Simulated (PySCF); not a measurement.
# C2H5F (SMILES CCF): PBE/cc-pVDZ (max memory mb 1860)

Aim: the vertical singlet–triplet gap of C2H5F at PBE/cc-pVDZ (max memory mb 1860), from 2 runs. 

The calculation is run with PySCF 2.14.0.

## (1) The system as given

C2H5F has 8 atoms, charge 0, and is taken as a singlet. SMILES: `CCF`. The shape is that of a PBE0-D4/def2-TZVP optimisation.

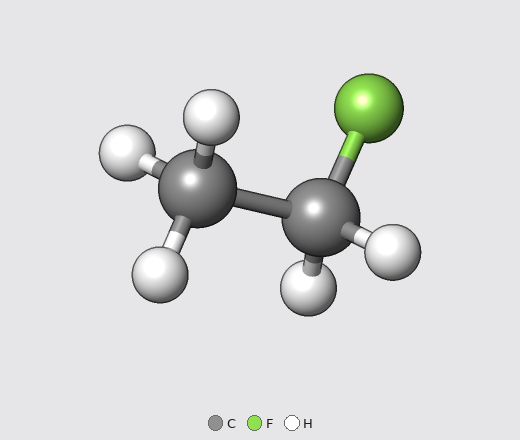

Viewed from a chosen angle; carbon grey, fluorine green, hydrogen white.

## (2) The energy at PBE/cc-pVDZ (max memory mb 1860)

Contents of calc.py:

```python
from pyscf import gto, dft

molecule = gto.Mole()
molecule.atom = [
    ('C', (-0.431700, 0.566900, -0.264600)),
    ('C', (0.378400, -0.599100, 0.230500)),
    ('F', (1.663300, -0.186400, 0.546500)),
    ('H', (-1.443900, 0.237400, -0.512600)),
    ('H', (0.018600, 0.998500, -1.160400)),
    ('H', (-0.500300, 1.343000, 0.499800)),
    ('H', (0.464000, -1.381500, -0.529800)),
    ('H', (-0.056300, -1.036000, 1.134800)),
]
molecule.basis = 'cc-pvdz'
molecule.max_memory = 1860
molecule.verbose = 4
molecule.spin = 0
molecule.build()

mf = dft.RKS(molecule, xc='pbe')
mf.conv_tol = 1e-10
mf.grids.level = 2
mf.kernel()
if not mf.converged:
    mf = mf.newton().run(mf.mo_coeff, mf.mo_occ)

e_tot = mf.e_tot
print('E(%s) = %.9f' % ('PBE', e_tot))
```

On the command line:

```bash
$ OMP_NUM_THREADS=1 python calc.py
```

Log:

```text
PySCF version 2.14.0

[INPUT] num. atoms = 8
[INPUT] num. electrons = 26
[INPUT] charge = 0
[INPUT] spin (= nelec alpha-beta = 2S) = 0
[INPUT] symmetry False subgroup None
[INPUT] Mole.unit = angstrom
[INPUT] Symbol           X                Y                Z      unit          X                Y                Z       unit  Magmom
[INPUT]  1 C     -0.431700000000   0.566900000000  -0.264600000000 AA   -0.815794767975   1.071285740016  -0.500021532560 Bohr   0.0
[INPUT]  2 C      0.378400000000  -0.599100000000   0.230500000000 AA    0.715072365535  -1.132134921227   0.435581871712 Bohr   0.0
[INPUT]  3 F      1.663300000000  -0.186400000000   0.546500000000 AA    3.143181462989  -0.352244949619   1.032735327075 Bohr   0.0
[INPUT]  4 H     -1.443900000000   0.237400000000  -0.512600000000 AA   -2.728575551259   0.448620981972  -0.968673611452 Bohr   0.0
[INPUT]  5 H      0.018600000000   0.998500000000  -1.160400000000 AA    0.035148905917   1.886891535378  -2.192838194945 Bohr   0.0
[INPUT]  6 H     -0.500300000000   1.343000000000   0.499800000000 AA   -0.945429980120   2.537902185291   0.944485117058 Bohr   0.0
[INPUT]  7 H      0.464000000000  -1.381500000000  -0.529800000000 AA    0.876832921798  -2.610656641087  -1.001176900795 Bohr   0.0
[INPUT]  8 H     -0.056300000000  -1.036000000000   1.134800000000 AA   -0.106391580813  -1.957756265049   2.144461206156 Bohr   0.0

nuclear repulsion = 79.4159691566284
number of shells = 30
number of NR pGTOs = 113
number of NR cGTOs = 67
basis = cc-pvdz
ecp = {}

******** <class 'pyscf.dft.rks.RKS'> ********
method = RKS
initial guess = minao
damping factor = 0
level_shift factor = 0
DIIS = <class 'pyscf.scf.diis.CDIIS'>
diis_start_cycle = 1
diis_space = 8
diis_damp = 0
SCF conv_tol = 1e-10
SCF conv_tol_grad = None
SCF max_cycles = 50
direct_scf = True
direct_scf_tol = 1e-13
XC library pyscf.dft.libxc version 7.0.0
    S. Lehtola, C. Steigemann, M. J.T. Oliveira, and M. A.L. Marques.,  SoftwareX 7, 1–5 (2018)
XC functionals = pbe
    J. P. Perdew, K. Burke, and M. Ernzerhof.,  Phys. Rev. Lett. 77, 3865 (1996)
    J. P. Perdew, K. Burke, and M. Ernzerhof.,  Phys. Rev. Lett. 78, 1396 (1997)
    J. P. Perdew, K. Burke, and M. Ernzerhof.,  Phys. Rev. Lett. 77, 3865 (1996)
    J. P. Perdew, K. Burke, and M. Ernzerhof.,  Phys. Rev. Lett. 78, 1396 (1997)
radial grids:
    Treutler-Ahlrichs [JCP 102, 346 (1995); DOI:10.1063/1.469408] (M4) radial grids

becke partition: Becke, JCP 88, 2547 (1988); DOI:10.1063/1.454033
pruning grids: <function nwchem_prune>
grids dens level: 2
symmetrized grids: False
atomic radii adjust function: <function treutler_atomic_radii_adjust>
small_rho_cutoff = 0
Set gradient conv threshold to 1e-05
Initial guess from minao.
tot grids = 60880
init E= -178.890939799769
  HOMO = -0.357074442203829  LUMO = 0.0138830779562733  gap/eV = 10.09427
cycle= 1 E= -178.788378413248  delta_E= 0.103  |g|= 0.544  |ddm|=  2.4
  HOMO = -0.151991995269199  LUMO = 0.0639621176488632  gap/eV = 5.87641
cycle= 2 E= -178.698394687677  delta_E= 0.09  |g|=  0.9  |ddm|= 1.34
  HOMO = -0.26470946045186  LUMO = 0.0518898046303455  gap/eV = 8.61510
cycle= 3 E= -178.845934360955  delta_E= -0.148  |g|= 0.0978  |ddm|= 0.865
  HOMO = -0.265711761419281  LUMO = 0.0457326611672637  gap/eV = 8.47483
cycle= 4 E= -178.847773065383  delta_E= -0.00184  |g|= 0.0357  |ddm|= 0.095
  HOMO = -0.265837322837221  LUMO = 0.0465544959603785  gap/eV = 8.50061
cycle= 5 E= -178.848055697424  delta_E= -0.000283  |g|= 0.00402  |ddm|= 0.0272
  HOMO = -0.265736417045695  LUMO = 0.0466028444635054  gap/eV = 8.49918
cycle= 6 E= -178.848059345487  delta_E= -3.65e-06  |g|= 0.00104  |ddm|= 0.00364
  HOMO = -0.265842284028841  LUMO = 0.0465761505511102  gap/eV = 8.50134
cycle= 7 E= -178.848059583222  delta_E= -2.38e-07  |g|= 0.000297  |ddm|= 0.00106
  HOMO = -0.265816297148252  LUMO = 0.0465786316709749  gap/eV = 8.50070
cycle= 8 E= -178.848059603962  delta_E= -2.07e-08  |g|= 5.69e-05  |ddm|= 0.000278
  HOMO = -0.265823313904443  LUMO = 0.0465787097267385  gap/eV = 8.50089
cycle= 9 E= -178.848059604855  delta_E= -8.93e-10  |g|= 5.77e-06  |ddm|= 7.12e-05
  HOMO = -0.265823830016399  LUMO = 0.0465782100330014  gap/eV = 8.50089
cycle= 10 E= -178.848059604864  delta_E= -9.04e-12  |g|= 9.28e-07  |ddm|= 6.03e-06
  HOMO = -0.265823733456574  LUMO = 0.0465781537809287  gap/eV = 8.50089
Extra cycle  E= -178.848059604863  delta_E= 5.68e-13  |g|= 8.88e-07  |ddm|= 1.77e-06
converged SCF energy = -178.848059604863
E(PBE) = -178.848059605
```

Run time: 3.3 s. Hardware: 1 thread of Arm Neoverse V1, shared host; peak memory 0.29 GiB.

## (3) The triplet

Contents of run.py:

```python
from pyscf import gto, dft

molecule = gto.M(
    atom=[
    ('C', (-0.431700, 0.566900, -0.264600)),
    ('C', (0.378400, -0.599100, 0.230500)),
    ('F', (1.663300, -0.186400, 0.546500)),
    ('H', (-1.443900, 0.237400, -0.512600)),
    ('H', (0.018600, 0.998500, -1.160400)),
    ('H', (-0.500300, 1.343000, 0.499800)),
    ('H', (0.464000, -1.381500, -0.529800)),
    ('H', (-0.056300, -1.036000, 1.134800)),
],
    charge=0,
    basis='cc-pvdz',
    verbose=3,
    spin=2,
    max_memory=1860,
)

mf = dft.UKS(molecule)
mf.xc = 'pbe'
mf.conv_tol = 1e-10
mf.grids.level = 2
mf.kernel()
if not mf.converged:
    mf = mf.newton().run(mf.mo_coeff, mf.mo_occ)

etot = mf.e_tot
print(f'total energy: {etot:.8f} hartree')
```

On the command line:

```bash
$ OMP_NUM_THREADS=1 python run.py
```

Log:

```text
WARN: HOMO 0.0138830779562724 >= LUMO -0.357074442203831

WARN: HOMO -0.00511430784042544 >= LUMO -0.268249075705522

WARN: HOMO 0.0124698139997101 >= LUMO -0.308413008680255

WARN: HOMO -0.00242133486910356 >= LUMO -0.329119923754292

WARN: HOMO 0.0044131108258747 >= LUMO -0.31818686688431

WARN: HOMO 0.00341238019040047 >= LUMO -0.3213131561428

WARN: HOMO 0.00296049067448223 >= LUMO -0.320039906811024

WARN: HOMO 0.00253393294708015 >= LUMO -0.320143975471787

WARN: HOMO 0.00252741335189555 >= LUMO -0.32021004800353

WARN: HOMO 0.00249317085582401 >= LUMO -0.320204236433396

WARN: HOMO 0.0024807361039918 >= LUMO -0.320227086523758

WARN: HOMO 0.00247776810002565 >= LUMO -0.320230812496994

WARN: HOMO 0.00247032845468587 >= LUMO -0.320240124291275

WARN: HOMO 0.00247195232271125 >= LUMO -0.32023878611754

WARN: HOMO 0.00247148064555658 >= LUMO -0.320239672479066

WARN: HOMO 0.00247015586285659 >= LUMO -0.32024135961619

converged SCF energy = -178.524796481875  <S^2> = 2.0014801  2S+1 = 3.0009866
total energy: -178.52479648 hartree
```

It took 6.9 s on 1 thread of Arm Neoverse V1, shared host; peak memory 0.3 GiB.

## (4) Outcome

At PBE/cc-pVDZ (max memory mb 1860):

```
                                        quantity          value
                           singlet: total energy  -178.84806 Eh
                          singlet: dipole moment         1.59 D
                            singlet: HOMO energy       -7.23 eV
                            singlet: LUMO energy        1.27 eV
                          singlet: HOMO–LUMO gap        8.50 eV
                           triplet: total energy  -178.52480 Eh
                          triplet: dipole moment         1.39 D
     triplet: HOMO energy (highest over α and β)        0.07 eV
                                   triplet: ⟨S²⟩          2.001
vertical energy of the triplet above the singlet       8.796 eV
```

At this shape the triplet lies 8.80 eV (203 kcal/mol) above the singlet. Mulliken charges (singlet) run from -0.22 on F3 to +0.16 on C2. Mulliken charges (triplet) run from -0.20 on H8 to +0.39 on C2.
